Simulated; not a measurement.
Si2NH8F: nudged elastic band

- system: Si2NH8F
- method: RKS PBE0-D4/def2-SVP

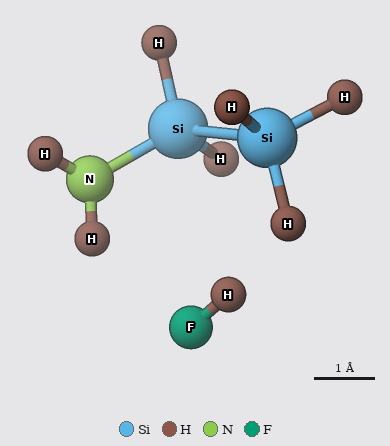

Figure 1. The input geometry (ball-and-stick view, seen at a tilt). Bond lengths as drawn: F–H 0.93 Å, H–N 1.01 Å, H–Si 1.49 to 1.51 Å, N–Si 1.72 Å and Si–Si 2.36 Å.

Input file:
```yaml
crystal:
  periodic: [false, false, false]
  atoms:
    - {symbol: Si, position_ang: [-0.688935, -0.208718, -0.989583]}
    - {symbol: Si, position_ang: [0.602007, -1.398510, 0.585805]}
    - {symbol: H, position_ang: [-0.584437, -0.935736, -2.283198]}
    - {symbol: H, position_ang: [-2.095798, -0.246525, -0.508505]}
    - {symbol: N, position_ang: [-0.200570, 1.416428, -1.251521]}
    - {symbol: H, position_ang: [0.084028, 0.899665, 1.967093]}
    - {symbol: F, position_ang: [-0.205392, 1.776323, 1.849674]}
    - {symbol: H, position_ang: [0.575617, -0.710476, 1.924996]}
    - {symbol: H, position_ang: [0.101933, -2.776293, 0.845240]}
    - {symbol: H, position_ang: [2.039538, -1.468114, 0.206649]}
    - {symbol: H, position_ang: [0.558556, 1.607044, -1.885231]}
    - {symbol: H, position_ang: [-0.186446, 2.044716, -0.461422]}
basis:
  gaussian: {orbitals: def2-SVP}
hamiltonian: {xc: pbe0, dispersion: d4}
neb:
  images: 5
  climbing: true
  max_iterations: 40
  initial_path: idpp
  final_atoms:
    - {symbol: Si, position_ang: [-1.375770, 0.673164, -1.041390]}
    - {symbol: Si, position_ang: [1.141679, -1.424454, 1.431499]}
    - {symbol: H, position_ang: [-1.276349, -0.465417, -1.979499]}
    - {symbol: H, position_ang: [-2.547680, 1.545705, -1.272765]}
    - {symbol: N, position_ang: [0.027218, 1.613759, -1.177577]}
    - {symbol: H, position_ang: [1.131865, -0.048657, 1.985936]}
    - {symbol: F, position_ang: [-1.600657, 0.020948, 0.411184]}
    - {symbol: H, position_ang: [2.390547, -2.111060, 1.855046]}
    - {symbol: H, position_ang: [-0.031447, -2.189148, 1.915469]}
    - {symbol: H, position_ang: [1.124789, -1.359768, -0.053771]}
    - {symbol: H, position_ang: [0.938409, 1.194642, -1.261699]}
    - {symbol: H, position_ang: [0.077496, 2.550085, -0.812431]}
```

Hardware: 4 threads of Arm Neoverse V2, 23 GiB of memory available, shared host.

Run as:
```bash
dft run in.yaml --threads 4 --pin off --events-out ev --progress --plain --max-ram 9574MiB
```

Log:
```
Functional definition: PBE0
  name "PBE0"
  cite "Adamo & Barone, J. Chem. Phys. 110, 6158 (1999) doi:10.1063/1.478522"
  cite "Perdew, Burke & Ernzerhof, Phys. Rev. Lett. 77, 3865 (1996) doi:10.1103/PhysRevLett.77.3865"
  parent pbe
  parameter a = 0.25
  parameter kappa = 0.804
  parameter beta = 0.06672455060314922
  exchange = (1 - a)*pbe_x(kappa = kappa, mu = beta*pi^2/3) + a*exact_x
  correlation = pbe_c(beta = beta)
1090 factors; integrals over basis functions are off by at most 4.6e-4 eV
mean field evaluation 1: about -20067.7222 eV, gradient 5.5e1 eV
mean field evaluation 2: about -20060.1298 eV, gradient 7.8e1 eV
mean field evaluation 4: about -20073.3095 eV, gradient 3.5e0 eV
mean field evaluation 8: about -20073.3385 eV, gradient 1.7e-2 eV
mean field -20073.33850458 eV, -737.6815838457 hartree, gradient 1.5e-5 eV, S^2 0.000000; 0 other end points of the search recorded, 0 dependent functions left out
the calculation of the forces begins
reference -20073.33853268 eV, -737.6815848786 hartree; 26, 26 occupied and 78, 78 virtual orbitals, 1090 factors
1084 factors; integrals over basis functions are off by at most 7.9e-4 eV
mean field evaluation 16: about -20069.4005 eV, gradient 5.3e1 eV
mean field -20074.71592322 eV, -737.7322030472 hartree, gradient 1.3e-5 eV, S^2 0.000000; 0 other end points of the search recorded, 0 dependent functions left out
[... from here on the field's lines of each further geometry are left out, up to the last ...]
WARN: NEB end point (image 0): max|allowed force component| = 2.917e-1 eV/Å (the criterion of neb.relax_end_points is 1.000e-2). That is over neb.f_tol: it is no minimum, so the barrier can be far off. Relax it first
WARN: NEB end point (image 6): max|allowed force component| = 8.884e-1 eV/Å (the criterion of neb.relax_end_points is 1.000e-2). That is over neb.f_tol: it is no minimum, so the barrier can be far off. Relax it first
NEB iter   1: max|band force component| = 4.956e0 eV/Å  barrier→ = 5.7336 eV  barrier← = 7.0919 eV  Δτ_max = 0.2000 Å  (185 SCF iters)
NEB iter   2: max|band force component| = 3.784e0 eV/Å  barrier→ = 4.4097 eV  barrier← = 5.7680 eV  Δτ_max = 0.2000 Å  (150 SCF iters)
NEB iter   3: max|band force component| = 1.661e1 eV/Å  barrier→ = 3.0038 eV  barrier← = 4.3620 eV  Δτ_max = 0.1023 Å  (151 SCF iters)
NEB iter   4: max|band force component| = 5.771e0 eV/Å  barrier→ = 2.3865 eV  barrier← = 3.7447 eV  Δτ_max = 0.2000 Å  (138 SCF iters)
NEB iter   5: max|band force component| = 3.369e0 eV/Å  barrier→ = 1.3916 eV  barrier← = 2.7498 eV  Δτ_max = 0.2000 Å  (132 SCF iters)
NEB iter   6: max|band force component| = 2.441e0 eV/Å  barrier→ = 0.9967 eV  barrier← = 2.3549 eV  Δτ_max = 0.2000 Å  (134 SCF iters)
NEB iter   7: max|band force component| = 1.057e0 eV/Å  barrier→ = 1.0957 eV  barrier← = 2.4539 eV  Δτ_max = 0.2000 Å  (130 SCF iters)
NEB iter   8: max|band force component| = 8.715e-1 eV/Å  barrier→ = 1.3515 eV  barrier← = 2.7097 eV  Δτ_max = 0.2000 Å  (131 SCF iters)
NEB iter   9: max|band force component| = 5.566e-1 eV/Å  barrier→ = 1.4803 eV  barrier← = 2.8385 eV  Δτ_max = 0.2000 Å  (130 SCF iters)
NEB iter  10: max|band force component| = 5.207e-1 eV/Å  barrier→ = 1.5453 eV  barrier← = 2.9035 eV  Δτ_max = 0.2000 Å  (130 SCF iters)
NEB iter  11: max|band force component| = 1.528e0 eV/Å  barrier→ = 1.4455 eV  barrier← = 2.8038 eV  Δτ_max = 0.1002 Å  (133 SCF iters)
NEB iter  12: max|band force component| = 2.352e0 eV/Å  barrier→ = 1.2257 eV  barrier← = 2.5839 eV  Δτ_max = 0.0501 Å  (125 SCF iters)
NEB iter  13: max|band force component| = 1.998e0 eV/Å  barrier→ = 1.0678 eV  barrier← = 2.4261 eV  Δτ_max = 0.1005 Å  (119 SCF iters)
NEB iter  14: max|band force component| = 1.506e0 eV/Å  barrier→ = 0.9330 eV  barrier← = 2.2913 eV  Δτ_max = 0.2000 Å  (125 SCF iters)
NEB iter  15: max|band force component| = 1.035e0 eV/Å  barrier→ = 0.4995 eV  barrier← = 1.8577 eV  Δτ_max = 0.1870 Å  (126 SCF iters)
NEB iter  16: max|band force component| = 4.400e-1 eV/Å  barrier→ = 0.2921 eV  barrier← = 1.6504 eV  CI = image 1  Δτ_max = 0.1994 Å  (124 SCF iters)
NEB iter  17: max|band force component| = 1.331e0 eV/Å  barrier→ = 0.5453 eV  barrier← = 1.9035 eV  CI = image 1  Δτ_max = 0.0996 Å  (127 SCF iters)
NEB iter  18: max|band force component| = 1.635e0 eV/Å  barrier→ = 0.6372 eV  barrier← = 1.9954 eV  CI = image 1  Δτ_max = 0.2000 Å  (120 SCF iters)
NEB iter  19: max|band force component| = 2.188e0 eV/Å  barrier→ = 1.0173 eV  barrier← = 2.3756 eV  CI = image 1  Δτ_max = 0.1967 Å  (126 SCF iters)
NEB iter  20: max|band force component| = 1.697e0 eV/Å  barrier→ = 1.2798 eV  barrier← = 2.6380 eV  CI = image 1  Δτ_max = 0.2000 Å  (127 SCF iters)
NEB iter  21: max|band force component| = 8.911e-1 eV/Å  barrier→ = 1.4951 eV  barrier← = 2.8534 eV  CI = image 1  Δτ_max = 0.1998 Å  (126 SCF iters)
NEB iter  22: max|band force component| = 7.776e-1 eV/Å  barrier→ = 1.3537 eV  barrier← = 2.7120 eV  CI = image 1  Δτ_max = 0.2000 Å  (125 SCF iters)
NEB iter  23: max|band force component| = 3.281e-1 eV/Å  barrier→ = 1.2735 eV  barrier← = 2.6318 eV  CI = image 1  Δτ_max = 0.1195 Å  (129 SCF iters)
NEB iter  24: max|band force component| = 2.388e-1 eV/Å  barrier→ = 1.2790 eV  barrier← = 2.6373 eV  CI = image 1  Δτ_max = 0.0895 Å  (121 SCF iters)
NEB iter  25: max|band force component| = 1.941e-1 eV/Å  barrier→ = 1.2659 eV  barrier← = 2.6241 eV  CI = image 1  Δτ_max = 0.0743 Å  (126 SCF iters)
NEB iter  26: max|band force component| = 1.561e-1 eV/Å  barrier→ = 1.2603 eV  barrier← = 2.6185 eV  CI = image 1  Δτ_max = 0.1001 Å  (120 SCF iters)
NEB iter  27: max|band force component| = 2.391e-1 eV/Å  barrier→ = 1.2612 eV  barrier← = 2.6195 eV  CI = image 1  Δτ_max = 0.0506 Å  (117 SCF iters)
NEB iter  28: max|band force component| = 1.370e-1 eV/Å  barrier→ = 1.2523 eV  barrier← = 2.6105 eV  CI = image 1  Δτ_max = 0.0451 Å  (124 SCF iters)
NEB iter  29: max|band force component| = 1.714e-1 eV/Å  barrier→ = 1.2506 eV  barrier← = 2.6088 eV  CI = image 1  Δτ_max = 0.0227 Å  (114 SCF iters)
NEB iter  30: max|band force component| = 1.378e-1 eV/Å  barrier→ = 1.2501 eV  barrier← = 2.6084 eV  CI = image 1  Δτ_max = 0.0223 Å  (111 SCF iters)
NEB iter  31: max|band force component| = 6.361e-2 eV/Å  barrier→ = 1.2501 eV  barrier← = 2.6083 eV  CI = image 1  Δτ_max = 0.0183 Å  (112 SCF iters)
the calculation of the forces begins
reference -20074.74169821 eV, -737.7331502605 hartree; 26, 26 occupied and 78, 78 virtual orbitals, 1087 factors
these checks for a lower state are left out or cut short: stability, starts, cluster_reference, orbital_swaps, neighbouring_geometries, increment
1090 factors; integrals over basis functions are off by at most 8.1e-4 eV
mean field -20072.14659359 eV, -737.6377819249 hartree, gradient 2.7e-6 eV, S^2 0.000000; 0 other end points of the search recorded, 0 dependent functions left out
the calculation of the forces begins
reference -20072.14662198 eV, -737.6377829682 hartree; 26, 26 occupied and 78, 78 virtual orbitals, 1090 factors
NEB iter  32: max|band force component| = 2.297e-2 eV/Å  barrier→ = 1.2500 eV  barrier← = 2.6083 eV  CI = image 1  CI's point: of a kind that is not told: the force calls were inconclusive, a negative curvature could not be distinguished from the path's own, the only one lies far off the path, or fixed occupations may fill a level only in part  Δτ_max = 0.0000 Å  (997 SCF iters)
```

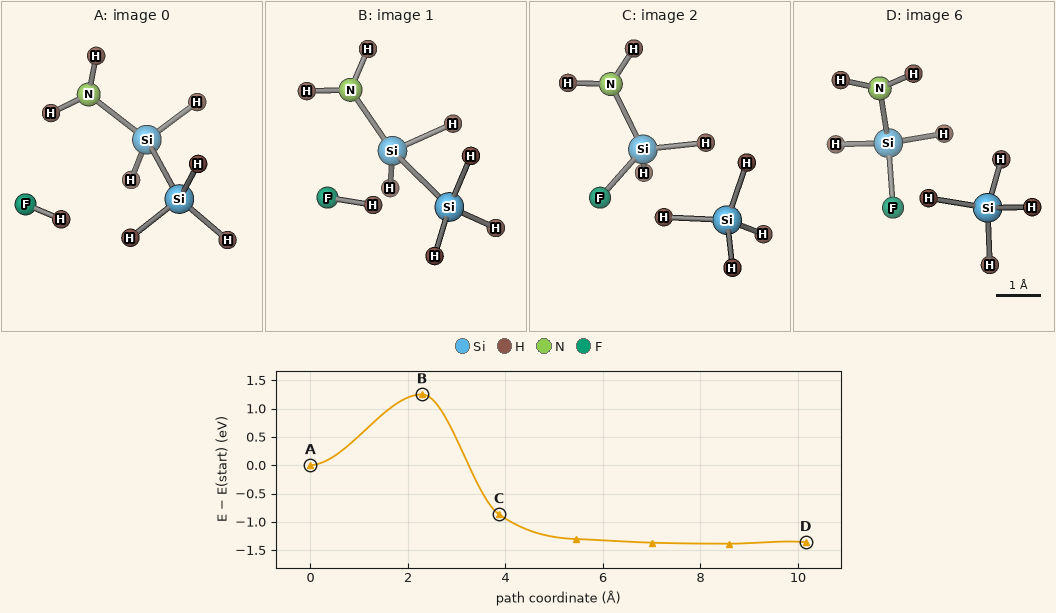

Figure 2. Images of the last band (counted from 0; ball-and-stick, seen at a tilt) above the energy along the path; the line is a cubic interpolation that uses the forces. The highest image is number 1, 1.250 eV above the start and 2.608 eV above the end (the climbing image); the end lies 1.358 eV below the start. The path is 10.16 Å long. The band converged in 32 iterations. The end points carry forces over 0.1 eV/Å, so they aren't fully relaxed minima and the barriers are approximate.

```
WARN: NEB end point (image 6): the path dips 0.027310 eV below it before the top, so the barrier from the dip is that much higher. The path crosses a lower well, or the end point is a saddle point, which neb.relax_end_points tests for
Total energy: -20072.28129547 eV, -737.6427321276 hartree
Atom 0 at    -0.677265     0.244642    -0.512569 Å, force    -0.001611    -0.006895     0.003872 eV/Å
Atom 1 at     0.708756    -1.355790     0.986962 Å, force     0.005214    -0.006754     0.016727 eV/Å
Atom 2 at    -0.208910    -0.834036    -1.462731 Å, force    -0.001389     0.002503     0.002508 eV/Å
Atom 3 at    -2.121315    -0.041242    -0.305362 Å, force     0.001377     0.001092     0.000514 eV/Å
Atom 4 at    -0.068536     1.629575    -1.295692 Å, force     0.006019     0.004273    -0.009349 eV/Å
Atom 5 at    -0.096463     0.266898     1.220915 Å, force    -0.000937     0.006603     0.001376 eV/Å
Atom 6 at    -0.689938     1.283692     1.160953 Å, force     0.001194    -0.008982    -0.002217 eV/Å
Atom 7 at     1.054956    -1.399878     2.447578 Å, force    -0.004117     0.004230    -0.011169 eV/Å
Atom 8 at    -0.138214    -2.544087     0.668568 Å, force    -0.003720    -0.000428    -0.002126 eV/Å
Atom 9 at     1.974184    -1.387548     0.196585 Å, force     0.000102     0.003916    -0.004239 eV/Å
Atom 10 at     0.360371     1.579823    -2.209625 Å, force     0.000500    -0.001417    -0.001446 eV/Å
Atom 11 at    -0.097524     2.557754    -0.895583 Å, force    -0.002632     0.001859     0.005549 eV/Å
Dipole moment:     0.155605     0.155353    -0.256353 e Å
```

The last band as extended XYZ (Å, eV, eV/Å):
```
12
Properties=species:S:1:pos:R:3:forces:R:3 image=0 energy=-20073.53129
Si   -0.6889   -0.2087   -0.9896   -0.0540  -0.1145   0.0964
Si    0.6020   -1.3985    0.5858   -0.0497   0.0398  -0.0210
H    -0.5844   -0.9357   -2.2832    0.0141  -0.0853  -0.1114
H    -2.0958   -0.2465   -0.5085   -0.1278  -0.0314   0.0618
N    -0.2006    1.4164   -1.2515   -0.0982   0.0695  -0.0831
H     0.0840    0.8997    1.9671   -0.0019   0.0646   0.0122
F    -0.2054    1.7763    1.8497    0.0046  -0.0873  -0.1206
H     0.5756   -0.7105    1.9250   -0.0208   0.0624   0.0734
H     0.1019   -2.7763    0.8452   -0.0395  -0.1453   0.0205
H     2.0395   -1.4681    0.2066    0.1414   0.0024  -0.0401
H     0.5586    1.6070   -1.8852    0.2297   0.0597  -0.1797
H    -0.1864    2.0447   -0.4614    0.0020   0.1654   0.2917
12
Properties=species:S:1:pos:R:3:forces:R:3 image=1 energy=-20072.28127
Si   -0.6773    0.2446   -0.5126   -0.0016  -0.0069   0.0039
Si    0.7088   -1.3558    0.9870    0.0052  -0.0068   0.0167
H    -0.2089   -0.8340   -1.4627   -0.0014   0.0025   0.0025
H    -2.1213   -0.0412   -0.3054    0.0014   0.0011   0.0005
N    -0.0685    1.6296   -1.2957    0.0060   0.0043  -0.0093
H    -0.0965    0.2669    1.2209   -0.0009   0.0066   0.0014
F    -0.6899    1.2837    1.1610    0.0012  -0.0090  -0.0022
H     1.0550   -1.3999    2.4476   -0.0041   0.0042  -0.0112
H    -0.1382   -2.5441    0.6686   -0.0037  -0.0004  -0.0021
H     1.9742   -1.3875    0.1966    0.0001   0.0039  -0.0042
H     0.3604    1.5798   -2.2096    0.0005  -0.0014  -0.0014
H    -0.0975    2.5578   -0.8956   -0.0026   0.0019   0.0055
12
Properties=species:S:1:pos:R:3:forces:R:3 image=2 energy=-20074.39742
Si   -0.9778    0.6143   -0.6357   -0.1516   0.1402  -0.0280
Si    0.8996   -1.5594    1.2711    0.0778  -0.0616   0.1403
H    -0.2308   -0.6389   -0.9775   -0.0227   0.0709   0.2185
H    -2.4148    0.2988   -0.8255   -0.1315   0.1425  -0.2158
N    -0.1991    1.8458   -1.5109   -0.0721   0.0904  -0.1022
H     0.2871   -0.2183    1.4552    0.1939  -0.2258   0.1055
F    -1.0022    1.1951    0.8973   -0.1174  -0.0392  -0.1267
H     1.3802   -1.9744    2.6147    0.1652  -0.2208   0.0764
H    -0.1115   -2.5360    0.7606    0.0215   0.0127   0.0578
H     2.0289   -1.4747    0.2958    0.0208  -0.0335   0.0410
H     0.5089    1.6615   -2.2066    0.0520   0.0174  -0.0299
H    -0.1686    2.7860   -1.1387   -0.0359   0.1067  -0.1368
12
Properties=species:S:1:pos:R:3:forces:R:3 image=3 energy=-20074.83419
Si   -1.1341    0.7514   -0.8236   -0.0049   0.0054  -0.0008
Si    1.0706   -1.7251    1.5063    0.0067  -0.0096   0.0087
H    -0.4249   -0.5505   -0.9437   -0.0089   0.0025   0.0008
H    -2.5255    0.7196   -1.3421   -0.0052   0.0181  -0.0128
N    -0.2249    1.9168   -1.6759   -0.0063  -0.0016  -0.0070
H     0.4452   -0.4409    1.9268    0.0075  -0.0066   0.0148
F    -1.2776    1.0594    0.7741   -0.0092  -0.0029  -0.0038
H     1.7444   -2.3662    2.6744    0.0155  -0.0134   0.0005
H     0.0263   -2.6472    0.9691    0.0027  -0.0030   0.0079
H     2.0844   -1.4629    0.4394   -0.0003  -0.0013   0.0018
H     0.7877    1.8885   -1.6780    0.0092   0.0078   0.0166
H    -0.5714    2.8568   -1.8268   -0.0068   0.0046  -0.0267
12
Properties=species:S:1:pos:R:3:forces:R:3 image=4 energy=-20074.89959
Si   -1.0997    0.5692   -1.0594    0.0024   0.0022  -0.0037
Si    1.0254   -1.5206    1.7175   -0.0052   0.0021   0.0043
H    -0.5047   -0.7032   -1.5425   -0.0031  -0.0036  -0.0142
H    -2.5329    0.7435   -1.4087   -0.0009   0.0041   0.0001
N    -0.2170    1.8757   -1.7105    0.0005  -0.0066   0.0014
H     0.5367   -0.5389    2.7239    0.0034  -0.0001   0.0192
F    -1.0504    0.4769    0.5755    0.0058  -0.0146  -0.0046
H     1.9983   -2.4481    2.3727    0.0072  -0.0041  -0.0102
H    -0.1038   -2.3236    1.1655   -0.0039   0.0082   0.0050
H     1.7283   -0.8140    0.6041   -0.0095   0.0115   0.0018
H     0.7951    1.8599   -1.7557    0.0009   0.0012  -0.0030
H    -0.5752    2.8230   -1.6824    0.0022  -0.0002   0.0039
12
Properties=species:S:1:pos:R:3:forces:R:3 image=5 energy=-20074.91684
Si   -1.2555    0.4459   -1.1732    0.0018   0.0010   0.0013
Si    1.0738   -1.2496    1.6718   -0.0015  -0.0009   0.0051
H    -0.8974   -0.8028   -1.8939    0.0000   0.0003  -0.0004
H    -2.5698    1.0164   -1.5662   -0.0002   0.0004   0.0008
N    -0.0473    1.6164   -1.4569   -0.0032  -0.0018  -0.0030
H     0.4357   -0.3637    2.6852   -0.0004   0.0008  -0.0014
F    -1.4174    0.0198    0.4012   -0.0015  -0.0011  -0.0003
H     2.2913   -1.8784    2.2708    0.0016   0.0009  -0.0013
H     0.1386   -2.3253    1.2379    0.0002  -0.0001  -0.0023
H     1.5050   -0.4433    0.4896    0.0003  -0.0001   0.0003
H     0.9362    1.3723   -1.4412    0.0011  -0.0004   0.0000
H    -0.1931    2.5920   -1.2251    0.0018   0.0010   0.0012
12
Properties=species:S:1:pos:R:3:forces:R:3 image=6 energy=-20074.88953
Si   -1.2953    0.3645   -1.2727    0.0119   0.2293  -0.7595
Si    1.2124   -1.1805    1.5869   -0.0394   0.0029  -0.0339
H    -0.7142   -0.6249   -2.2053    0.0426  -0.0948  -0.1143
H    -2.6011    0.9082   -1.7057   -0.1239   0.0544  -0.0571
N    -0.2087    1.6536   -1.1016    0.0144   0.0490  -0.0848
H     0.7197    0.0922    2.1682   -0.0497   0.1331   0.0576
F    -1.5904   -0.4413    0.0872   -0.1399  -0.4929   0.8884
H     2.5041   -1.5410    2.2287    0.1249  -0.0335   0.0677
H     0.2304   -2.2680    1.8071   -0.0978  -0.1100   0.0252
H     1.4487   -1.0007    0.1301    0.0258   0.0227  -0.1407
H     0.7825    1.5016   -1.0162    0.3113  -0.0378   0.0253
H    -0.4881    2.5360   -0.7067   -0.0801   0.2776   0.1259
```

Results in brief:

```json
{"quantity": "outcome", "value": "converged"}
{"quantity": "highest image above the start", "value": "1.250 eV"}
{"quantity": "highest image above the end", "value": "2.608 eV"}
{"quantity": "dipole moment (one image of the band)", "value": "1.62 D"}
{"quantity": "wall time", "value": "3.7 min (CPU time 14 min)"}
{"quantity": "peak memory", "value": "0.57 GiB"}
```
